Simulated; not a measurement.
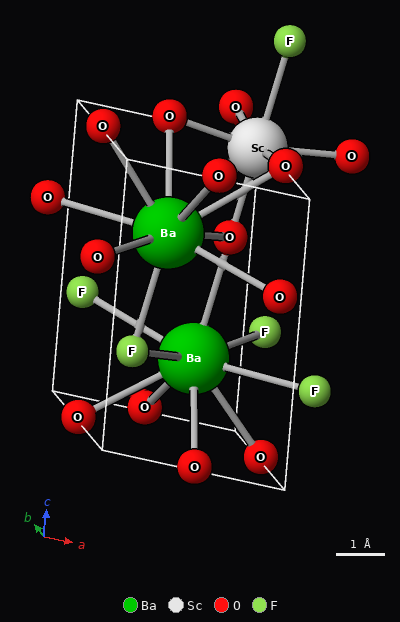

**Figure 1.** The structure as given in the input (ball-and-stick view of the cell of the calculation, seen slightly off an axis; bonded neighbours outside the cell are drawn too). An atom can appear more than once, as a periodic image.

## Single-point calculation of Ba₂ScO₃F

The run: single-point calculation of Ba₂ScO₃F (I4mm, 7 atoms in the cell). Method and program: DFT PBE, scalar-relativistic, plane waves, PAW, no spin polarisation.

The structure derives from a Materials Project entry. Figures and captions count atoms from 1; the log counts them from 0 in places.

The program's output
```
Engine: dft, aarch64-unknown-linux-gnu
Pseudopotentials: kind: paw
Pseudopotential: Ba, paw, valence charge 10, recommended cutoff 420 eV (normal), Ba.paw
Pseudopotential: Sc, paw, valence charge 11, recommended cutoff 420 eV (normal), Sc.paw
Pseudopotential: O, paw, valence charge 6, recommended cutoff 420 eV (normal), O.paw
Pseudopotential: F, paw, valence charge 7, recommended cutoff 420 eV (normal), F.paw
Functional definition: PBE
  parameter kappa = 0.804
  parameter beta = 0.06672455060314922
  exchange = pbe_x(kappa = kappa, mu = beta*pi^2/3)
  correlation = pbe_c(beta = beta)
Crystal: 7 atoms, lattice volume = 117.891 Å³
Basis set: ecut = 500 eV, 2993 PW (Γ), exchange–correlation on 64×64×120 points (8 copies of the dense FFT grid, shifted against one another)
Bands: 35, of which v1, the nominal top of the filled ones, is band 28 counted from 1 (27 counted from 0)
Symmetry: 8 space group operations
Space group: I4mm (ITA 107), of the structure as read, at distance tolerance 4.9e-5 Å
k-points: 30 of 216 (time reversal used)
Non-local potential: Ba, projectors of the file, l = 0: 3, l = 1: 2, l = 2: 2, l = 3: 2
Non-local potential: Sc, projectors of the file, l = 0: 3, l = 1: 2, l = 2: 3, l = 3: 1
Non-local potential: O, projectors of the file, l = 0: 2, l = 1: 2, l = 2: 1
Non-local potential: F, projectors of the file, l = 0: 2, l = 1: 2, l = 2: 1
PAW form: soft (Blöchl's): semilocal exchange-correlation on the pseudo side does not see the compensation charge
PAW one-centre angular grid: Ba, 194 points (default); XC on 64 Gauss nodes
PAW one-centre angular grid: Sc, 590 points (default); XC on 64 Gauss nodes
PAW one-centre angular grid: O, 110 points (default); XC on 64 Gauss nodes
PAW one-centre angular grid: F, 110 points (default); XC on 64 Gauss nodes
Initial density: superposition of atomic densities (neutral atoms: chi_scale 0, normalization atom), corrected by the library's trained network
Initial wavefunctions: pseudopotential atomic-orbital guess
Functional: x = pbe(κ = 0.804, μ = 0.2195149727645171), c = pbe(β = 0.06672455060314922)
SCF iter   1: F=—  HF=-16558.139239 eV  |F-HF|=—  |Δ(HF+E_count)|=         —  Δρ=1.70e-3  dr2=3.11e-3  ethr=1.77e-3  ⟨swp⟩=8.0  Hψ=5367  notcnv=0
preconditioner: auto → Resta (q_TF=auto, 2.410 Å⁻¹)  ε∞=4.3  [insulator: Δε(μ)=3.618 eV  Ē_g=12.578 eV  σ=0.050 eV  W_gap=1.00  n_scr=32 (ndim 8)  ℏωp=22.7 eV  f_vac=0.033  D(μ)=0.00/eV (n_scr^D=0)  ε∞_Penn≈4.3]
SCF iter   2: F=—  HF=-16558.140000 eV  |F-HF|=—  |Δ(HF+E_count)|=   7.61e-4  Δρ=1.13e-3  dr2=1.11e-3  ethr=5.55e-6  ⟨swp⟩=2.0  Hψ=2022  notcnv=0  defer=2
SCF iter   3: F=—  HF=-16558.140024 eV  |F-HF|=—  |Δ(HF+E_count)|=   2.33e-5  Δρ=4.98e-4  dr2=1.95e-4  ethr=1.99e-6  ⟨swp⟩=2.0  Hψ=1362  notcnv=0  defer=2
SCF iter   4: F=—  HF=-16558.140203 eV  |F-HF|=—  |Δ(HF+E_count)|=   1.79e-4  Δρ=1.91e-4  dr2=5.80e-5  ethr=3.48e-7  ⟨swp⟩=2.0  Hψ=1550  notcnv=0  defer=2
SCF iter   5: F=—  HF=-16558.140186 eV  |F-HF|=—  |Δ(HF+E_count)|=   1.63e-5  Δρ=1.13e-4  dr2=1.64e-5  ethr=1.04e-7  ⟨swp⟩=2.0  Hψ=1531  notcnv=0  defer=2
SCF iter   6: F=—  HF=-16558.140188 eV  |F-HF|=—  |Δ(HF+E_count)|=   2.23e-6  Δρ=4.12e-5  dr2=2.18e-6  ethr=2.93e-8  ⟨swp⟩=2.0  Hψ=1561  notcnv=0  defer=2
SCF iter   7: F=—  HF=-16558.140190 eV  |F-HF|=—  |Δ(HF+E_count)|=   1.87e-6  Δρ=2.53e-5  dr2=6.57e-7  ethr=3.90e-9  ⟨swp⟩=2.0  Hψ=1631  notcnv=0  defer=2
SCF iter   8: F=-16558.140190 eV  HF=-16558.140190 eV  |F-HF|=2.63e-8  |Δ(HF+E_count)|=   7.57e-8  Δρ=8.24e-6  dr2=6.01e-8  ethr=1.79e-10  ⟨swp⟩=8.0  Hψ=5466  notcnv=0
SCF 1 converged in 8 iterations: F = -16558.140190 eV  dr2 = 6.01e-8
  greatest PAW one-centre occupation: 0.998 electrons in one spin orbital (limit 2), on the Sc atom at site 2 (counted from 0), in its partial waves of l = 0
SCF converged after 8 iterations
Free energy (F): -16558.140190 eV
Harris-Foulkes:  -16558.140190 eV  (|F-HF|=2.63e-8)
Internal energy: -16558.140190 eV  (E = F + TS)
E sigma→0 (E₀):  -16558.140190 eV
Fermi energy:    10.194660 eV
--- Per-component energies (eV) ---
  E_band       = -192.093925
  E_kinetic    = 1336.301166
  E_local      = -3318.514316  (includes V_loc(G=0)·N_el)
  E_nonlocal   = 410.695887
  E_hartree    = 1265.944705
  E_xc         = -748.739935
  E_vxc        = -794.461986  (∫ρ·V_xc dr)
  E_paw        = -12080.053226  (= ΣΔE_a)
  E_vpaw       = -358.009994  (= ΣTr[D̂ρ^β])
  E_aug_tail   = 0.004107  (compensation charges beyond the density's cutoff)
  E_ewald      = -3423.778578
  E_smearing   = -0.000000  (= −TS)
  E_closure    = 0.000000  (closes the sum)
  Σ components = -16558.140190   (vs F -16558.140190, Δ=0.00e0)
--- Forces (eV/Å), atoms counted from 1 ---
  atom   1  Ba     0.00000000    -0.00000000    -0.11746649
  atom   2  Ba    -0.00000000     0.00000000     0.04919348
  atom   3  Sc    -0.00000000    -0.00000000    -0.15194710
  atom   4  O     -0.00000000     0.00000000     0.05718560
  atom   5  O      0.00000000     0.00000000     0.05718560
  atom   6  O     -0.00000000     0.00000000    -0.05515734
  atom   7  F      0.00000000     0.00000000     0.16109916
  max |Σ_I F_I| component: 9.29e-5 eV/Å
--- Stress (GPa, compression-positive) ---
        0.739093       0.000000      -0.000000
        0.000000       0.739093       0.000000
       -0.000000       0.000000       0.240315
  P = ⅓ Tr σ = 0.5728 GPa (5.728 kbar)
--- Band table (eV; the first three rows and the last of 30) ---
  k-point 0: bands = ["-38.5013", "-17.3713", "-17.2067", "-17.1904", "-17.1904", "-16.9637", "-13.8369", "-7.7915", "-7.1790", "-6.7160", "-2.3173", "-2.3173", "-2.2890", "-2.1595", "-2.1595", "-1.9167", "4.2448", "4.6938", "4.6938", "6.6155", "6.6155", "6.8805", "6.9086", "7.5587", "7.7701", "7.7701", "8.1741", "8.1741", "12.3933", "12.4665", "12.8379", "12.9662", "12.9662", "13.3220", "14.0330"]
  k-point 1: bands = ["-38.5013", "-17.3837", "-17.1904", "-17.1904", "-17.1852", "-16.9725", "-13.8377", "-7.7920", "-7.1791", "-6.7092", "-2.3416", "-2.3416", "-2.3081", "-2.1330", "-2.1330", "-1.9130", "4.2772", "4.6917", "4.6917", "6.5973", "6.5973", "6.9161", "6.9170", "7.4670", "7.7644", "7.7644", "8.1829", "8.1829", "12.3994", "12.4776", "12.6090", "13.0613", "13.0613", "13.7641", "13.8920"]
  k-point 2: bands = ["-38.5013", "-17.4031", "-17.1904", "-17.1904", "-17.1432", "-16.9945", "-13.8395", "-7.7922", "-7.1791", "-6.6964", "-2.3771", "-2.3771", "-2.3433", "-2.0928", "-2.0928", "-1.9080", "4.3415", "4.6874", "4.6874", "6.5612", "6.5612", "6.9339", "6.9746", "7.3134", "7.7537", "7.7537", "8.2000", "8.2000", "12.1228", "12.4118", "12.8870", "13.2663", "13.2663", "13.5509", "14.3055"]
  k-point 29: bands = ["-38.4975", "-17.3134", "-17.3134", "-17.3036", "-17.0491", "-16.9819", "-13.8785", "-7.0414", "-7.0394", "-6.7355", "-2.7947", "-2.7014", "-2.6899", "-2.3598", "-2.2473", "-1.9932", "4.2086", "4.7639", "4.7731", "5.4634", "6.1020", "6.1130", "6.9369", "6.9397", "7.4203", "7.9122", "8.0030", "8.3938", "12.9955", "13.2458", "13.4142", "14.5258", "14.5771", "14.6719", "14.8000"]
--- Bader charges: 7 sites ---
  site symbol  charge [e]  shift [e]
     0     Ba      1.5383     0.0000
     1     Ba      1.4977     0.0000
     2     Sc      1.9682     0.0013
     3      O     -1.3765     0.0004
     4      O     -1.3765     0.0004
     5      O     -1.3944     0.0005
     6      F     -0.8569     0.0000
  estimated error of the sums over rays = 5.7e-4 e
```

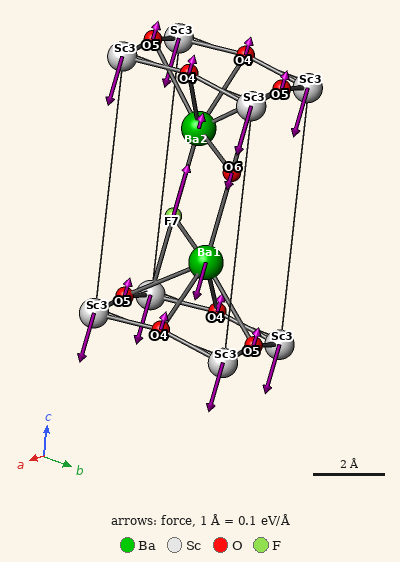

**Figure 2.** Forces on the atoms as pink arrows (ball-and-stick view of the cell of the calculation, seen slightly off an axis; atoms are numbered from 1 in the order of the input). The largest act on F7 (0.16 eV/Å); Sc3 (0.15 eV/Å); Ba1 (0.12 eV/Å); all 3 O atoms (0.06 eV/Å), among others. The geometry is not a stationary point of this energy.

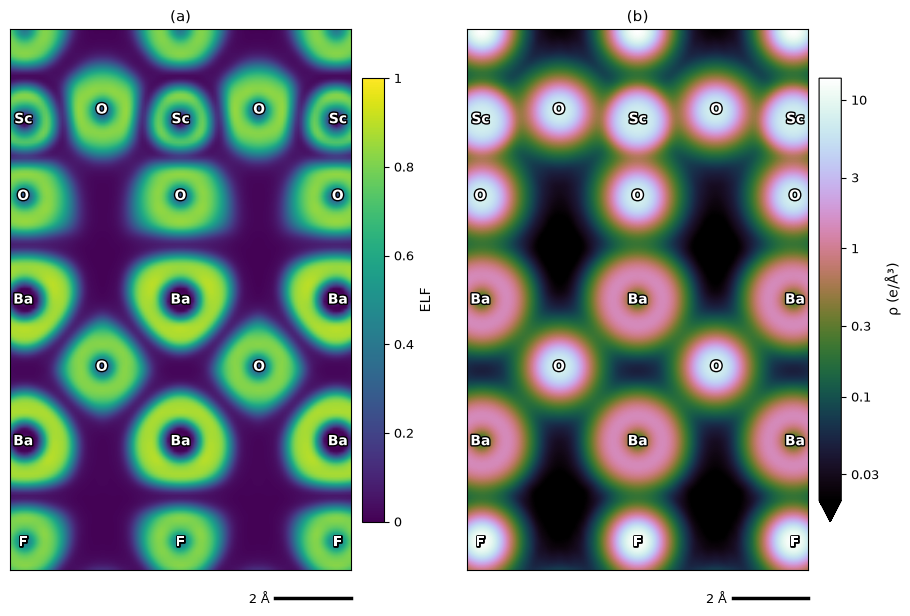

**Figure 3.** (a) electron localisation function; (b) valence pseudo-density on the (010) plane of the conventional cell. Sc–O (2.03 Å): ρ is about 0.62 e/Å³ halfway; the ELF is about 0.20 at the midpoint. Ba–F (2.68 Å): ρ at the midpoint is about 0.25 e/Å³, with its minimum of 0.2 e/Å³ about 1.5 Å from Ba; the ELF is about 0.20 at the midpoint and 0.05 at its lowest between the atoms (two separate closed shells). Sc–O (2.10 Å): ρ is about 0.51 e/Å³ halfway; the ELF is about 0.15 at the midpoint. Ba–O (2.86 Å): ρ at the midpoint is about 0.19 e/Å³; the ELF is about 0.10 at the midpoint, which marks a largely ionic contact. Away from the nuclei the density in this plane falls to 0.01 e/Å³ at its lowest. The strong features right at Ba and Sc lie inside the PAW spheres (semicore, d or f shells) and say nothing about bonding. In a PAW calculation such maps are meaningful between the atoms, not at the nuclei.

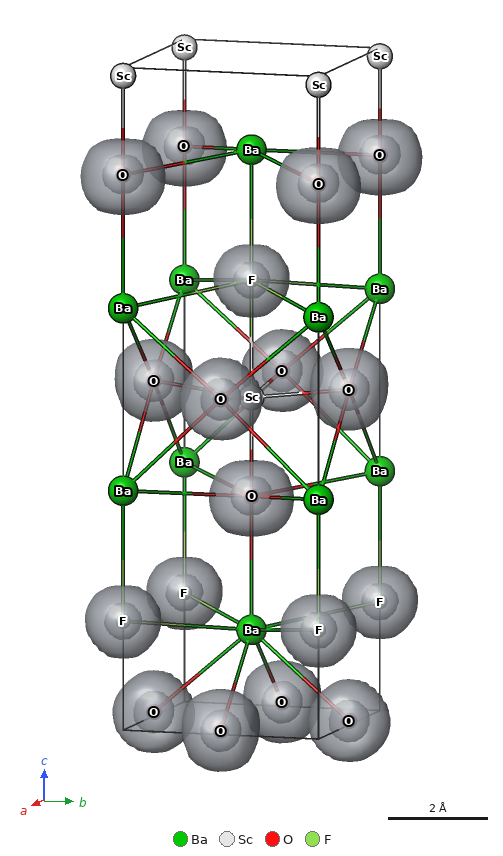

**Figure 4.** Isosurface of the ELF at 0.75 (grey), seen slightly off an axis. Core shells and regions of very low density are left out. Sticks mark near contacts. The outline is the cell set on symmetry axes. Values along the shortest contacts: Sc–O (2.03 Å): the ELF is about 0.20 at the midpoint. Sc–F (2.41 Å): the ELF peaks at about 0.80 in the valence shell of F, 0.6 Å from its nucleus, and drops to about 0 between the two atoms, as expected for ionic bonding with no shared pair.

The run was set up as follows.

The input
```yaml
crystal:
  lattice:
    - [0.0, -4.16201376, 0.0]
    - [4.16201376, 0.0, 0.0]
    - [-2.08100688, 2.08100688, 6.80573775]
  atoms:
    - { symbol: Ba, position: [0.63659736, 0.63659736, 0.27319472] }
    - { symbol: Ba, position: [0.36134556, 0.36134556, 0.72269112] }
    - { symbol: Sc, position: [0.98739628, 0.98739628, 0.97479256] }
    - { symbol: O, position: [0.00597757, 0.50597757, 0.01195514] }
    - { symbol: O, position: [0.50597757, 0.00597757, 0.01195514] }
    - { symbol: O, position: [0.83817429, 0.83817429, 0.67634858] }
    - { symbol: F, position: [0.16453238, 0.16453238, 0.32906476] }
basis:
  ecutwfc: 500
  fft_grid_basis: typed
kpoints:
  mp_grid: { grid: [6, 6, 6] }
hamiltonian:
  xc: pbe
  pseudopotentials: { kind: paw }
scf:
  occupations: { method: gaussian, width: 0.05 }
output:
  forces: true
  stress: true
  eigenvalues: true
  bader: true
  write_density: true
  volumetric_format: npy
  elf: true
```

Launched with:
```bash
dft run input.yaml --threads 2 --pin off --max-ram 4096MiB --backend cpu --events-out ev --progress --plain --runs-dir out
```

Results in brief

| quantity | value |
| --- | --- |
| outcome | converged |
| space group (tolerance 0.01 Å) | I4mm (107) |
| electrons treated | 56 |
| free energy | −16558.1402 eV |
| Fermi energy | 10.195 eV |
| gap on the k-point mesh | 3.60 eV |
| pressure | 0.57 GPa |
| largest force (length of the vector) | 0.161 eV/Å |
| hardware | 2 threads of Arm Neoverse N1, 98 GiB of memory available, shared host |
| wall time | 48 s (CPU time 95 s) |
| peak memory | 0.47 GiB |
